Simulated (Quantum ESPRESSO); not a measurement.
# Monolayer GaS: surface electronic structure, part 5 of 9

Aim: the bands that angle-resolved photoemission would see on monolayer GaS, and the vacuum level.

Quantum ESPRESSO 7.5; DFT, PBE, plane waves, ultrasoft GBRV pseudopotentials, scalar-relativistic (the session's first sound run).

So far, gap on the k-mesh (eV): step 2 (the crystal that the slab is cut from: self-consistent run) 1.58.

## Step 6: Self-consistent run

The self-consistent run comes first.

scf.in

```
&control
  calculation = 'scf'
  prefix = 'pes'
  outdir = './tmp'
  pseudo_dir = './pp'
  tprnfor = .true.
/
&system
  ibrav = 0
  nat = 4
  ntyp = 2
  ecutwfc = 40.0
  ecutrho = 200.0
  occupations = 'smearing'
  nbnd = 33
  smearing = 'fd'
  degauss = 0.00147
/
&electrons
  conv_thr = 4e-09
  mixing_beta = 0.3
  electron_maxstep = 120
  mixing_mode = 'local-TF'
/
ATOMIC_SPECIES
S 32.0600 s_pbe_v1.4.uspp.F.UPF
Ga 69.7230 ga_pbe_v1.4.uspp.F.UPF
CELL_PARAMETERS angstrom
 3.584067410 0.000000000 0.000000000
 -1.792033710 3.103893430 0.000000000
 0.000000000 0.000000000 19.650000000
ATOMIC_POSITIONS crystal
S 0.666666670 0.333333330 0.618352470
Ga 0.333333330 0.666666670 0.562423540
Ga 0.333333330 0.666666670 0.437576460
S 0.666666670 0.333333330 0.381647530
K_POINTS automatic
12 12 1 0 0 0
```

Started as:

```bash
OMP_NUM_THREADS=1 mpirun -n 8 pw.x -nk 8 -in scf.in > scf.out
```

What it wrote:

```text
[banner, memory and clock lines left out]
Program PWSCF v.7.5 starts

          URL

     Message from routine setup:
     using ibrav=0 with symmetry is DISCOURAGED, use correct ibrav instead

     G-vector sticks info

     bravais-lattice index     =            0
     lattice parameter (alat)  =       6.7729  a.u.
     unit-cell volume          =    1475.1702 (a.u.)^3
     number of atoms/cell      =            4
     number of atomic types    =            2
     number of electrons       =        50.00
     number of Kohn-Sham states=           33
     kinetic-energy cutoff     =      40.0000  Ry
     charge density cutoff     =     200.0000  Ry
     scf convergence threshold =      4.0E-09
     mixing beta               =       0.3000
     number of iterations used =            8  local-TF  mixing
     Exchange-correlation=  SLA  PW   PBX  PBC
                           (   1   4   3   4   0   0   0)

     celldm(1)=   6.772906  celldm(2)=   0.000000  celldm(3)=   0.000000
     celldm(4)=   0.000000  celldm(5)=   0.000000  celldm(6)=   0.000000

     crystal axes: (cart. coord. in units of alat)
               a(1) = (   1.000000   0.000000   0.000000 )
               a(2) = (  -0.500000   0.866025   0.000000 )
               a(3) = (   0.000000   0.000000   5.482598 )

     reciprocal axes: (cart. coord. in units 2 pi/alat)
               b(1) = (  1.000000  0.577350 -0.000000 )
               b(2) = (  0.000000  1.154701  0.000000 )
               b(3) = (  0.000000 -0.000000  0.182395 )

     PseudoPot. # 1 for S  read from file:
     ./pp/s_pbe_v1.4.uspp.F.UPF
     Pseudo is Ultrasoft + core correction, Zval =  6.0
     Generated by new atomic code, or converted to UPF format
     Using radial grid of  907 points,  6 beta functions with:
                l(1) =   0
                l(2) =   0
                l(3) =   1
                l(4) =   1
                l(5) =   2
                l(6) =   2
     Q(r) pseudized with  8 coefficients,  rinner =    1.300   1.300   1.300
                                                       1.300   1.300

     PseudoPot. # 2 for Ga read from file:
     ./pp/ga_pbe_v1.4.uspp.F.UPF
     Pseudo is Ultrasoft + core correction, Zval = 19.0
     Generated by new atomic code, or converted to UPF format
     Using radial grid of  871 points,  6 beta functions with:
                l(1) =   0
                l(2) =   0
                l(3) =   1
                l(4) =   1
                l(5) =   2
                l(6) =   2
     Q(r) pseudized with  8 coefficients,  rinner =    1.250   1.250   1.250
                                                       1.250   1.250

     atomic species   valence    mass     pseudopotential
     S                 6.00    32.06000     S ( 1.00)
     Ga               19.00    69.72300     Ga( 1.00)

     12 Sym. Ops. (no inversion) found

   Cartesian axes

     site n.     atom                  positions (alat units)
         1        S      tau(   1) = (   0.5000000   0.2886751   3.3901779  )
         2        Ga     tau(   2) = (  -0.0000000   0.5773503   3.0835420  )
         3        Ga     tau(   3) = (  -0.0000000   0.5773503   2.3990557  )
         4        S      tau(   4) = (   0.5000000   0.2886751   2.0924199  )

     number of k points=    19  Fermi-Dirac smearing, width (Ry)=  0.0015
                       cart. coord. in units 2pi/alat
        k(    1) = (   0.0000000   0.0000000   0.0000000), wk =   0.0138889
        k(    2) = (   0.0000000   0.0962250   0.0000000), wk =   0.0833333
        k(    3) = (   0.0000000   0.1924501   0.0000000), wk =   0.0833333
        k(    4) = (   0.0000000   0.2886751   0.0000000), wk =   0.0833333
        k(    5) = (   0.0000000   0.3849002   0.0000000), wk =   0.0833333
        k(    6) = (   0.0000000   0.4811252   0.0000000), wk =   0.0833333
        k(    7) = (   0.0000000  -0.5773503   0.0000000), wk =   0.0416667
        k(    8) = (   0.0833333   0.1443376   0.0000000), wk =   0.0833333
        k(    9) = (   0.0833333   0.2405626   0.0000000), wk =   0.1666667
        k(   10) = (   0.0833333   0.3367877   0.0000000), wk =   0.1666667
        k(   11) = (   0.0833333   0.4330127   0.0000000), wk =   0.1666667
        k(   12) = (   0.0833333   0.5292377   0.0000000), wk =   0.1666667
        k(   13) = (   0.1666667   0.2886751   0.0000000), wk =   0.0833333
        k(   14) = (   0.1666667   0.3849002   0.0000000), wk =   0.1666667
        k(   15) = (   0.1666667   0.4811252   0.0000000), wk =   0.1666667
        k(   16) = (   0.1666667   0.5773503   0.0000000), wk =   0.0833333
        k(   17) = (   0.2500000   0.4330127   0.0000000), wk =   0.0833333
        k(   18) = (   0.2500000   0.5292377   0.0000000), wk =   0.1666667
        k(   19) = (   0.3333333   0.5773503   0.0000000), wk =   0.0277778

     Dense  grid:    70463 G-vectors     FFT dimensions: (  32,  32, 180)

     Smooth grid:    50579 G-vectors     FFT dimensions: (  27,  27, 150)

     Initial potential from superposition of free atoms

     starting charge      47.9999, renormalised to      50.0000

     negative rho (up, down):  2.244E-03 0.000E+00
     Starting wfcs are   32 randomized atomic wfcs +    1 random wfcs

     per-process dynamical memory:    72.6 Mb

     Self-consistent Calculation

     iteration #  1     ecut=    40.00 Ry     beta= 0.30
     Davidson diagonalization with overlap
     ethr =  1.00E-02,  avg # of iterations =  7.9

     negative rho (up, down):  4.689E-03 0.000E+00

     total energy              =    -879.43597590 Ry
     estimated scf accuracy    <       9.37408151 Ry

     iteration #  2     ecut=    40.00 Ry     beta= 0.30
     Davidson diagonalization with overlap
     ethr =  1.00E-02,  avg # of iterations =  1.5

     negative rho (up, down):  9.823E-03 0.000E+00

     total energy              =    -878.78059104 Ry
     estimated scf accuracy    <       2.75857939 Ry

     iteration #  3     ecut=    40.00 Ry     beta= 0.30
     Davidson diagonalization with overlap
     ethr =  5.52E-03,  avg # of iterations =  2.0

     negative rho (up, down):  1.778E-02 0.000E+00

     total energy              =    -878.98689727 Ry
     estimated scf accuracy    <       0.30077405 Ry

     iteration #  4     ecut=    40.00 Ry     beta= 0.30
     Davidson diagonalization with overlap
     ethr =  6.02E-04,  avg # of iterations =  4.4

     negative rho (up, down):  2.195E-02 0.000E+00

     total energy              =    -879.02762062 Ry
     estimated scf accuracy    <       0.14399558 Ry

     iteration #  5     ecut=    40.00 Ry     beta= 0.30
[...]
ethr =  4.25E-05,  avg # of iterations =  2.3

     negative rho (up, down):  2.199E-02 0.000E+00

     total energy              =    -879.07093687 Ry
     estimated scf accuracy    <       0.00262855 Ry

     iteration #  8     ecut=    40.00 Ry     beta= 0.30
     Davidson diagonalization with overlap
     ethr =  5.26E-06,  avg # of iterations =  6.9

     negative rho (up, down):  1.304E-02 0.000E+00

     total energy              =    -879.06992317 Ry
     estimated scf accuracy    <       0.00143726 Ry

     iteration #  9     ecut=    40.00 Ry     beta= 0.30
     Davidson diagonalization with overlap
     ethr =  2.87E-06,  avg # of iterations =  8.2

     negative rho (up, down):  8.022E-03 0.000E+00

     total energy              =    -879.07020024 Ry
     estimated scf accuracy    <       0.00023409 Ry

     iteration # 10     ecut=    40.00 Ry     beta= 0.30
     Davidson diagonalization with overlap
     ethr =  4.68E-07,  avg # of iterations =  8.0

     negative rho (up, down):  2.079E-03 0.000E+00

     total energy              =    -879.06918873 Ry
     estimated scf accuracy    <       0.00172665 Ry

     iteration # 11     ecut=    40.00 Ry     beta= 0.30
     Davidson diagonalization with overlap
     ethr =  4.68E-07,  avg # of iterations =  9.1

     negative rho (up, down):  1.066E-03 0.000E+00

     total energy              =    -879.06978924 Ry
     estimated scf accuracy    <       0.00037105 Ry

     iteration # 12     ecut=    40.00 Ry     beta= 0.30
     Davidson diagonalization with overlap
     ethr =  4.68E-07,  avg # of iterations =  7.5

     negative rho (up, down):  4.416E-04 0.000E+00

     total energy              =    -879.06980986 Ry
     estimated scf accuracy    <       0.00003106 Ry

     iteration # 13     ecut=    40.00 Ry     beta= 0.30
     Davidson diagonalization with overlap
     ethr =  6.21E-08,  avg # of iterations =  6.6

     negative rho (up, down):  3.773E-04 0.000E+00

     total energy              =    -879.06981729 Ry
     estimated scf accuracy    <       0.00000035 Ry

     iteration # 14     ecut=    40.00 Ry     beta= 0.30
     Davidson diagonalization with overlap
     ethr =  6.96E-10,  avg # of iterations =  5.9

     negative rho (up, down):  3.433E-04 0.000E+00

     total energy              =    -879.06981465 Ry
     estimated scf accuracy    <       0.00000646 Ry

     iteration # 15     ecut=    40.00 Ry     beta= 0.30
     Davidson diagonalization with overlap
     ethr =  6.96E-10,  avg # of iterations =  3.0

     negative rho (up, down):  3.350E-04 0.000E+00

     total energy              =    -879.06981650 Ry
     estimated scf accuracy    <       0.00000028 Ry

     iteration # 16     ecut=    40.00 Ry     beta= 0.30
     Davidson diagonalization with overlap
     ethr =  5.67E-10,  avg # of iterations =  2.0

     negative rho (up, down):  3.331E-04 0.000E+00

     total energy              =    -879.06981656 Ry
     estimated scf accuracy    <       0.00000001 Ry

     iteration # 17     ecut=    40.00 Ry     beta= 0.30
     Davidson diagonalization with overlap
     ethr =  2.18E-11,  avg # of iterations =  2.0

     negative rho (up, down):  3.275E-04 0.000E+00

     End of self-consistent calculation

          k = 0.0000 0.0000 0.0000 (  6279 PWs)   bands (ev):

   -94.8957 -94.8957 -94.8944 -94.8944 -94.8574 -94.8433 -15.5188 -15.3796
   -15.3796 -15.3206 -15.3206 -15.2968 -15.2968 -15.2482 -15.1488 -15.1488
   -14.6783 -14.3626  -7.3558  -4.6538  -2.1202  -2.1202  -2.0256  -2.0256
    -1.4600   1.3064   2.3814   4.1032   4.1032   4.4514   4.5276   5.3162
     5.5229

          k = 0.0000 0.0962 0.0000 (  6259 PWs)   bands (ev):

   -94.8957 -94.8957 -94.8944 -94.8944 -94.8573 -94.8432 -15.5239 -15.4025
   -15.3775 -15.3727 -15.3162 -15.2989 -15.2947 -15.2170 -15.1493 -15.1390
   -14.5778 -14.2810  -7.3026  -4.6444  -2.6298  -2.5090  -2.2330  -2.1256
    -1.3925   1.7012   2.7633   3.7577   4.2362   4.5764   4.5792   5.1399
     5.6227

          k = 0.0000 0.1925 0.0000 (  6266 PWs)   bands (ev):

   -94.8958 -94.8957 -94.8946 -94.8944 -94.8574 -94.8431 -15.5474 -15.4461
   -15.4350 -15.3728 -15.3046 -15.3041 -15.2878 -15.2004 -15.1506 -15.1091
   -14.3108 -14.0494  -7.1770  -4.7466  -3.6079  -3.3369  -2.5147  -2.3782
    -1.3548   2.2414   2.6087   3.9992   4.4606   4.5133   4.8732   5.1154
     5.8679

          k = 0.0000 0.2887 0.0000 (  6306 PWs)   bands (ev):

   -94.8959 -94.8958 -94.8949 -94.8946 -94.8575 -94.8431 -15.5894 -15.5083
   -15.4457 -15.3690 -15.3125 -15.2876 -15.2757 -15.2009 -15.1523 -15.0766
   -13.9299 -13.7052  -7.1224  -5.3814  -4.4688  -3.6261  -2.8525  -2.6848
    -1.4464   1.9097   2.2516   4.2354   4.2714   4.6993   5.3499   5.3860
     6.3239

          k = 0.0000 0.3849 0.0000 (  6304 PWs)   bands (ev):

[...]
6.9048

          k = 0.0000 0.4811 0.0000 (  6330 PWs)   bands (ev):

[...]
7.5036

          k = 0.0000-0.5774 0.0000 (  6342 PWs)   bands (ev):

[...]
7.7457

          k = 0.0833 0.1443 0.0000 (  6269 PWs)   bands (ev):

[...]
5.8006

          k = 0.0833 0.2406 0.0000 (  6291 PWs)   bands (ev):

[...]
5.8451

          k = 0.0833 0.3368 0.0000 (  6299 PWs)   bands (ev):

[...]
6.7394

          k = 0.0833 0.4330 0.0000 (  6305 PWs)   bands (ev):

[...]
7.3255

          k = 0.0833 0.5292 0.0000 (  6322 PWs)   bands (ev):

[...]
7.3890

          k = 0.1667 0.2887 0.0000 (  6297 PWs)   bands (ev):

[...]
6.0588

          k = 0.1667 0.3849 0.0000 (  6291 PWs)   bands (ev):

[...]
6.6703

          k = 0.1667 0.4811 0.0000 (  6297 PWs)   bands (ev):

[...]
7.0541

          k = 0.1667 0.5774 0.0000 (  6318 PWs)   bands (ev):

[...]
8.0006

          k = 0.2500 0.4330 0.0000 (  6297 PWs)   bands (ev):

[...]
7.0010

          k = 0.2500 0.5292 0.0000 (  6315 PWs)   bands (ev):

   -94.8961 -94.8958 -94.8950 -94.8948 -94.8575 -94.8431 -15.6591 -15.5919
   -15.4397 -15.3857 -15.3069 -15.2668 -15.2639 -15.1916 -15.1694 -15.0285
   -12.7692 -12.6603  -7.8657  -7.0005  -5.1912  -4.7870  -3.7351  -2.9495
    -2.5172   1.5611   2.4628   3.6167   4.5506   5.4519   6.3447   7.2639
     7.4804

          k = 0.3333 0.5774 0.0000 (  6333 PWs)   bands (ev):

   -94.8960 -94.8960 -94.8950 -94.8950 -94.8575 -94.8431 -15.6602 -15.5944
   -15.4390 -15.3887 -15.3017 -15.2718 -15.2639 -15.1854 -15.1754 -15.0271
   -12.6878 -12.5885  -7.8703  -7.0009  -5.4436  -5.0542  -3.5173  -2.8952
    -2.6827   1.4002   2.5437   3.6483   4.4379   6.0090   6.9813   7.4278
     7.5417

     the Fermi energy is     0.1305 ev

!    total energy              =    -879.06981654 Ry
     estimated scf accuracy    <          4.2E-10 Ry
     smearing contrib. (-TS)   =       0.00000000 Ry
     internal energy E=F+TS    =    -879.06981654 Ry

     The total energy is F=E-TS. E is the sum of the following terms:
     one-electron contribution =   -3258.19463996 Ry
     hartree contribution      =    1631.61292724 Ry
     xc contribution           =    -113.99368492 Ry
     ewald contribution        =     861.50558109 Ry

     convergence has been achieved in  17 iterations

     negative rho (up, down):  3.275E-04 0.000E+00

     Forces acting on atoms (cartesian axes, Ry/au):

     atom    1 type  1   force =     0.00000000    0.00000000    0.00252273
     atom    2 type  2   force =     0.00000000    0.00000000    0.00169654
     atom    3 type  2   force =     0.00000000    0.00000000   -0.00169654
     atom    4 type  1   force =     0.00000000    0.00000000   -0.00252273

     Total force =     0.004299     Total SCF correction =     0.000248

     XML data file, charge density, pseudopotentials, collected wavefunctions

                                        0.00s GPU  (     265 calls)
```

The job ended after 25 s (8 MPI ranks of Arm Neoverse V2, shared host; 3.3 min of CPU time).

This step gave:

| Quantity | Value |
| --- | --- |
| free energy | -11960.3542 eV |
| Fermi energy | 0.1305 eV |
| gap on the k-mesh | 2.569 eV |

## Step 7: Planar potential and vacuum level

pp.x writes the bare plus Hartree potential and average.x takes its planar mean, whose flat part in the vacuum is the vacuum level.

pp.in

```
&inputpp
  prefix = 'pes'
  outdir = './tmp'
  filplot = 'v.dat'
  plot_num = 11
/
```

average.in

```
1
v.dat
1.0
400
3
3.779
```

Started as:

```bash
OMP_NUM_THREADS=1 pp.x -in pp.in > pp.out
OMP_NUM_THREADS=1 average.x < average.in > average.out
```

What it wrote:

```text
[banner, memory and clock lines left out]
Program POST-PROC v.7.5 starts

          URL

     ./tmp/pes.save/

     IMPORTANT: XC functional enforced from input :
     Exchange-correlation= PBE
                           (   1   4   3   4   0   0   0)
     Any further DFT definition will be discarded
     Please, verify this is what you really want

     G-vector sticks info

     negative rho (up, down):  3.275E-04 0.000E+00

     Calling punch_plot, plot_num =  11
     Writing data to file  v.dat
     Message from routine chdens:
     namelist plot not found or invalid, exiting
```

Wall time 1.9 s (1 MPI rank).

This step gave:

```yaml
ionisation_potential_upper_face: 6.286 eV
upper_vacuum_level_less_the_lowest_empty_level_kohn_sham_affinity: 3.716 eV
ionisation_potential_lower_face: 6.286 eV
```

From the valence-band maximum. Table of planar mean, electrostatic potential by z:

```tsv
z (Å)	planar mean, electrostatic potential (eV)
0	6.29
1	6.29
2	6.29
3	6.29
4	6.28
5	6.27
6	5.89
7	-2.13
8	-8.48
9	-4.92
10	2.51
11	-8.16
12	-10.4
13	3.30
14	6.15
15	6.28
16	6.29
17	6.29
18	6.29
19	6.29
```

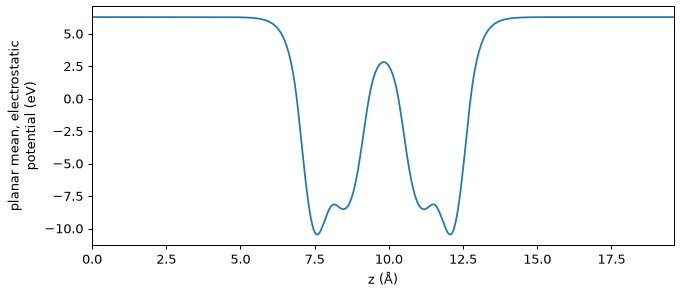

Planar mean, electrostatic potential against z.

(Continued in part 6 of 9.)

[Logs are printed without paths, hosts, clocks, repeated set-up lines and the standing remarks that a program may print on its own settings, such as how far it seeks lower states.]

[Hosts, paths, dates, database ids (printed as entryN), source tags and the programs' standing remarks are cut or masked in the printed files.]

[Maps of the electrostatic potential energy from the unnamed code leave out the sawtooth potential of an applied field or a dipole correction, so their vacuum need not be flat; work functions include it.]
